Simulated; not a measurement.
# Cu(NCMe)(SH) (C₂H₄CuNS): one molecule under many settings

How do the results and run time of Cu(NCMe)(SH) (C₂H₄CuNS) respond when the settings are drawn wide?

Program: an electronic-structure code, Gaussian basis. Level of theory: the settings change from run to run. These are calculated values, not measurements.

## Step 1: The molecule

An earlier PBE-D4/def2-SVP relaxation fixed the geometry.

9 atoms, charge 0, spin multiplicity 1.

Atoms are counted from 1 here; the program's logs count them from 0.

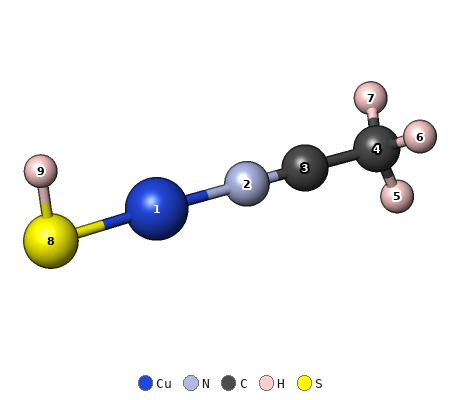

The structure; copper blue, nitrogen light blue, carbon dark grey, hydrogen pink, sulfur yellow; atoms are numbered from 1 in the order of the file.

## Step 2: B2PLYP/def2-mTZVPP

Set apart from the defaults: charge +1, multiplicity 2, atoms shaken by 0.03 Å.

in.yaml reads:

```yaml
crystal:
  periodic: [false, false, false]
  atoms:
    - {symbol: Cu, position_ang: [0.119743, 0.016337, -2.134215]}
    - {symbol: N, position_ang: [0.124404, -0.019344, -0.298948]}
    - {symbol: C, position_ang: [0.111781, 0.057209, 0.856566]}
    - {symbol: C, position_ang: [0.168539, 0.071416, 2.294168]}
    - {symbol: H, position_ang: [1.086536, 0.606005, 2.659835]}
    - {symbol: H, position_ang: [0.076261, -1.006498, 2.719781]}
    - {symbol: H, position_ang: [-0.789538, 0.602162, 2.695624]}
    - {symbol: S, position_ang: [0.154755, 0.027612, -4.341114]}
    - {symbol: H, position_ang: [-1.028012, -0.497555, -4.399336]}
basis:
  gaussian: {orbitals: def2-mTZVPP}
total_charge: 1
magnetization: {spin_polarized: true, initial_magnetization: 1}
hamiltonian: {xc: {name: B2PLYP}}
```

Command:

```sh
> dft run in.yaml --threads 4 --pin off --events-out ev --progress --plain --max-ram 3916MiB
```

The program printed:

```text
Functional definition: B2PLYP
  name "B2PLYP"
  cite "Grimme, J. Chem. Phys. 124, 034108 (2006) doi:10.1063/1.2148954"
  cite "Becke, Phys. Rev. A 38, 3098 (1988) doi:10.1103/PhysRevA.38.3098"
  cite "Lee, Yang & Parr, Phys. Rev. B 37, 785 (1988) doi:10.1103/PhysRevB.37.785"
  parameter a = 0.53
  parameter c = 0.27
  exchange = (1 - a)*b88_x + a*exact_x
  correlation = (1 - c)*lyp_c + c*(mp2_os + mp2_ss)
1367 factors; integrals over basis functions are off by at most 1.3e-3 eV
mean field evaluation 1: about -59057.8898 eV, gradient 8.9e1 eV
mean field evaluation 2: about -59057.9992 eV, gradient 8.9e1 eV
mean field evaluation 4: about -59071.4941 eV, gradient 3.2e1 eV
mean field evaluation 8: about -59075.8846 eV, gradient 3.0e-1 eV
mean field evaluation 16: about -59075.9061 eV, gradient 4.4e-3 eV
mean field evaluation 32: about -59075.9061 eV, gradient 1.9e-5 eV
mean field -59075.90609391 eV, -2170.9995058638 hartree, gradient 5.1e-6 eV, S^2 0.757137; 2 other end points of the search recorded, 0 dependent functions left out
13 core orbitals not correlated: weight in the atoms' cores, before any rotation towards them, 1.000 or more for the frozen orbitals, at most 0.000 for the correlated occupied ones
reference -59075.90627349 eV, -2170.9995124634 hartree; 21, 20 occupied and 108, 109 virtual orbitals, 1367 factors
second order -38.34681275 eV of doubles, -0.00000000 eV of singles
Total energy: -59086.25991293 eV, -2171.3800016949 hartree
```

It took 7.5 s on 4 threads of Arm Neoverse V2, shared host.

⟨S²⟩ 0.757.

## Step 3: PBEsol/6-31G*

This run has charge +1, multiplicity 2, relativity set to scalar.

in.yaml reads:

```yaml
crystal:
  periodic: [false, false, false]
  atoms:
    - {symbol: Cu, position_ang: [0.119771, 0.050387, -2.155866]}
    - {symbol: N, position_ang: [0.117778, 0.052095, -0.331375]}
    - {symbol: C, position_ang: [0.120641, 0.056169, 0.842337]}
    - {symbol: C, position_ang: [0.130459, 0.065573, 2.292500]}
    - {symbol: H, position_ang: [1.036363, 0.586079, 2.664458]}
    - {symbol: H, position_ang: [0.132052, -0.970083, 2.689844]}
    - {symbol: H, position_ang: [-0.763326, 0.592704, 2.684489]}
    - {symbol: S, position_ang: [0.170457, 0.072477, -4.297006]}
    - {symbol: H, position_ang: [-1.064186, -0.505391, -4.389383]}
basis:
  gaussian: {orbitals: "6-31G*"}
total_charge: 1
magnetization: {spin_polarized: true, initial_magnetization: 1}
hamiltonian: {xc: {name: PBEsol}, pseudopotentials: {relativity: scalar}}
scf: {omitted_lower_state_checks: [starts]}
output: {forces: true}
```

The command is unchanged.

The program printed:

```text
Functional definition: PBEsol
  name "PBEsol"
  cite "Perdew et al., Phys. Rev. Lett. 100, 136406 (2008) doi:10.1103/PhysRevLett.100.136406"
  cite "Perdew, Burke & Ernzerhof, Phys. Rev. Lett. 77, 3865 (1996) doi:10.1103/PhysRevLett.77.3865"
  parent pbesol
  exchange = pbesol_x
  correlation = pbesol_c
these checks for a lower state are left out or cut short: starts
1258 factors; their error is unknown
mean field evaluation 1: about -59326.6449 eV, gradient 8.2e1 eV
mean field evaluation 2: about -58338.4329 eV, gradient 3.1e2 eV
mean field evaluation 4: about -59337.4094 eV, gradient 5.5e1 eV
mean field evaluation 8: about -59347.9659 eV, gradient 1.1e1 eV
mean field evaluation 16: about -59348.3177 eV, gradient 3.5e-2 eV
mean field -59348.31772048 eV, -2181.0104484929 hartree, gradient 2.8e-5 eV, S^2 0.751647; 0 other end points of the search recorded, 0 dependent functions left out
the calculation of the forces begins
reference -59348.31776459 eV, -2181.0104501142 hartree; 34, 33 occupied and 74, 75 virtual orbitals, 1258 factors
Total energy: -59348.31776459 eV, -2181.0104501142 hartree
Relativity: scalar
Atom 0 at     0.119771     0.050387    -2.155866 Å, force     0.135188     0.062826    -0.249102 eV/Å
Atom 1 at     0.117778     0.052095    -0.331375 Å, force     0.004891     0.002273    -0.552752 eV/Å
Atom 2 at     0.120641     0.056169     0.842337 Å, force    -0.018813    -0.014288     0.019834 eV/Å
Atom 3 at     0.130459     0.065573     2.292500 Å, force     0.045576     0.036142    -0.253806 eV/Å
Atom 4 at     1.036363     0.586079     2.664458 Å, force    -0.036129    -0.024885    -0.075727 eV/Å
Atom 5 at     0.132052    -0.970083     2.689844 Å, force    -0.016173     0.040249    -0.109298 eV/Å
Atom 6 at    -0.763326     0.592704     2.684489 Å, force     0.025533    -0.037956    -0.104030 eV/Å
Atom 7 at     0.170457     0.072477    -4.297006 Å, force    -0.073274    -0.032948     1.523918 eV/Å
Atom 8 at    -1.064186    -0.505391    -4.389383 Å, force    -0.066800    -0.031414    -0.199037 eV/Å
Dipole moment:    -0.199387    -0.091060     1.104033 e Å
Checks for a lower state left out: starts
```

Run time: 2.2 s. Hardware: 4 threads of Arm Neoverse V2, shared host.

Largest force 1.526 eV/Å, ⟨S²⟩ 0.752.

## Step 4: B97/def2-SVPD

in.yaml: that of step 3 with these lines changed.

```diff
@@ -13,6 +13,4 @@
 basis:
-  gaussian: {orbitals: "6-31G*"}
-total_charge: 1
-magnetization: {spin_polarized: true, initial_magnetization: 1}
-hamiltonian: {xc: {name: PBEsol}, pseudopotentials: {relativity: scalar}}
+  gaussian: {orbitals: def2-SVPD}
+hamiltonian: {xc: {name: B97}}
 scf: {omitted_lower_state_checks: [starts]}
```

Same command.

The program printed:

```text
Functional definition: B97
  name "B97"
  cite "Becke, J. Chem. Phys. 107, 8554 (1997) doi:10.1063/1.475007"
  parameter cx = 0.1943
  parameter cx0 = 0.8094
  parameter cx1 = 0.5073
  parameter cx2 = 0.7481
  parameter css0 = 0.1737
  parameter css1 = 2.3487
  parameter css2 = -2.4868
  parameter cos0 = 0.9454
  parameter cos1 = 0.7471
  parameter cos2 = -4.5961
  exchange = spin_sum(e_x_unif_s*poly(b97_u_x, cx0, cx1, cx2)) + cx*exact_x
  correlation = spin_sum(e_c_pw_same_spin*poly(b97_u_same, css0, css1, css2))
      + integral(e_c_pw_opposite_spin*poly(b97_u_opposite, cos0, cos1, cos2))
these checks for a lower state are left out or cut short: starts
1528 factors; integrals over basis functions are off by at most 1.1e-3 eV
mean field evaluation 1: about -59081.9466 eV, gradient 6.1e1 eV
mean field evaluation 2: about -58310.8032 eV, gradient 5.8e2 eV
mean field evaluation 4: about -59087.8905 eV, gradient 3.2e1 eV
mean field evaluation 8: about -59089.5747 eV, gradient 5.2e-1 eV
mean field evaluation 16: about -59089.6969 eV, gradient 4.5e-4 eV
mean field -59089.69685546 eV, -2171.5063070030 hartree, gradient 2.8e-5 eV, S^2 0.000000; 0 other end points of the search recorded, 0 dependent functions left out
the calculation of the forces begins
reference -59089.69689162 eV, -2171.5063083318 hartree; 34, 34 occupied and 119, 119 virtual orbitals, 1528 factors
Total energy: -59089.69689162 eV, -2171.5063083318 hartree
Atom 0 at     0.119771     0.050387    -2.155866 Å, force     0.037999     0.017331    -0.199045 eV/Å
Atom 1 at     0.117778     0.052095    -0.331375 Å, force     0.001014     0.004688     2.226660 eV/Å
Atom 2 at     0.120641     0.056169     0.842337 Å, force    -0.004906    -0.007200    -1.813628 eV/Å
Atom 3 at     0.130459     0.065573     2.292500 Å, force     0.008205     0.007054     0.530467 eV/Å
Atom 4 at     1.036363     0.586079     2.664458 Å, force    -0.199911    -0.115178    -0.124267 eV/Å
Atom 5 at     0.132052    -0.970083     2.689844 Å, force    -0.001929     0.230496    -0.146137 eV/Å
Atom 6 at    -0.763326     0.592704     2.684489 Å, force     0.197776    -0.118788    -0.142677 eV/Å
Atom 7 at     0.170457     0.072477    -4.297006 Å, force    -0.212669    -0.099957    -0.266093 eV/Å
Atom 8 at    -1.064186    -0.505391    -4.389383 Å, force     0.174419     0.081555    -0.065279 eV/Å
Dipole moment:    -0.108515    -0.046624     2.212164 e Å
Checks for a lower state left out: starts
```

Run time: 6 s. Hardware: 4 threads of Arm Neoverse V2, shared host.

Largest force 2.227 eV/Å, dipole 10.64 D.

## Step 5: B3LYP/6-31G*

Set apart from the defaults: a point charge of 1.00 e beside it.

in.yaml: that of step 4 with these lines changed.

```diff
@@ -13,5 +13,4 @@
 basis:
-  gaussian: {orbitals: def2-SVPD}
-hamiltonian: {xc: {name: B97}}
-scf: {omitted_lower_state_checks: [starts]}
+  gaussian: {orbitals: "6-31G*", point_charges: [{charge: 1.00, position_ang: [3.819, -0.428, -0.303]}]}
+hamiltonian: {xc: {name: B3LYP}}
 output: {forces: true}
```

The command is unchanged.

The program printed:

```text
Functional definition: B3LYP
  name "B3LYP"
  cite "Stephens, Devlin, Chabalowski & Frisch, J. Phys. Chem. 98, 11623 (1994) doi:10.1021/j100096a001"
  cite "Becke, Phys. Rev. A 38, 3098 (1988) doi:10.1103/PhysRevA.38.3098"
  cite "Lee, Yang & Parr, Phys. Rev. B 37, 785 (1988) doi:10.1103/PhysRevB.37.785"
  cite "Vosko, Wilk & Nusair, Can. J. Phys. 58, 1200 (1980) doi:10.1139/p80-159"
  parameter a0 = 0.2
  parameter ax = 0.72
  parameter ac = 0.81
  exchange = (1 - a0 - ax)*slater_x + ax*b88_x + a0*exact_x
  correlation = (1 - ac)*vwn_rpa_c + ac*lyp_c
1046 factors; integrals over basis functions are off by at most 1.1e-3 eV
mean field evaluation 1: about -59091.3167 eV, gradient 6.4e1 eV
mean field evaluation 2: about -58337.4900 eV, gradient 5.8e2 eV
mean field evaluation 4: about -59097.3659 eV, gradient 3.7e1 eV
mean field evaluation 8: about -59099.4044 eV, gradient 5.7e-1 eV
mean field evaluation 16: about -59099.6422 eV, gradient 1.2e-3 eV
mean field -59099.64223859 eV, -2171.8717930919 hartree, gradient 2.9e-5 eV, S^2 0.000000; 0 other end points of the search recorded, 0 dependent functions left out
the calculation of the forces begins
reference -59099.64249313 eV, -2171.8718024460 hartree; 34, 34 occupied and 74, 74 virtual orbitals, 1046 factors
Total energy: -59099.64249313 eV, -2171.8718024460 hartree
Atom 0 at     0.119771     0.050387    -2.155866 Å, force     0.002960     0.019042     0.553231 eV/Å
Atom 1 at     0.117778     0.052095    -0.331375 Å, force     0.237830     0.010829     0.253868 eV/Å
Atom 2 at     0.120641     0.056169     0.842337 Å, force    -0.092078     0.000264    -1.380554 eV/Å
Atom 3 at     0.130459     0.065573     2.292500 Å, force    -0.015712    -0.034791     0.594885 eV/Å
Atom 4 at     1.036363     0.586079     2.664458 Å, force    -0.403559    -0.146881    -0.087161 eV/Å
Atom 5 at     0.132052    -0.970083     2.689844 Å, force    -0.052819     0.402999    -0.159106 eV/Å
Atom 6 at    -0.763326     0.592704     2.684489 Å, force     0.361326    -0.201079    -0.167189 eV/Å
Atom 7 at     0.170457     0.072477    -4.297006 Å, force    -0.199320    -0.120663     0.739199 eV/Å
Atom 8 at    -1.064186    -0.505391    -4.389383 Å, force     0.262104     0.075759    -0.095581 eV/Å
Dipole moment:    -0.500559    -0.026017     1.832902 e Å
```

Run time: 1.9 s. Hardware: 4 threads of Arm Neoverse V2, shared host.

Largest force 1.384 eV/Å, dipole 9.13 D.

## Step 6: The runs in one table

```
             level  charge  multiplicity               geometry  functions  energy (eV)   time
B2PLYP/def2-mTZVPP       1             2                 shaken        142   -59086.260  7.5 s
     PBEsol/6-31G*       1             2                relaxed        108   -59348.318  2.2 s
     B97/def2-SVPD       0             1                relaxed        153   -59089.697    6 s
      B3LYP/6-31G*       0             1  relaxed, point charge        108   -59099.642  1.9 s
```

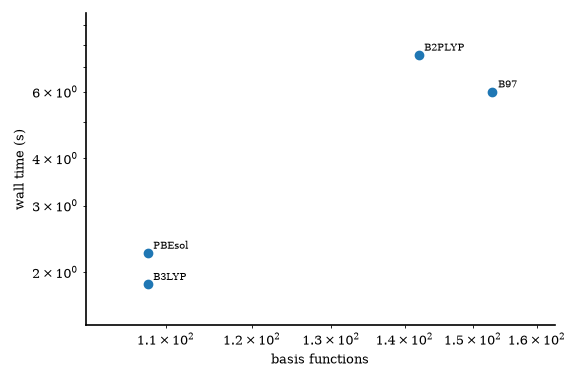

Wall time against the number of basis functions (shared host).

## Step 7: Summary of results

| quantity | value |
| --- | --- |
| runs | 4 |
| quickest | B3LYP/6-31G*, 1.9 s |
| slowest | B2PLYP/def2-mTZVPP, 7.5 s |

The runs differ in state or geometry as well as level, so their energies can't be set against each other. B2PLYP/def2-mTZVPP took 4 times as long as B3LYP/6-31G*. The jobs differ in tasks and options as well as level. At the PBE-D4/def2-SVP geometry and in the same state, runs without warnings or point charges leave forces up to 2.23 eV/Å (B97/def2-SVPD).
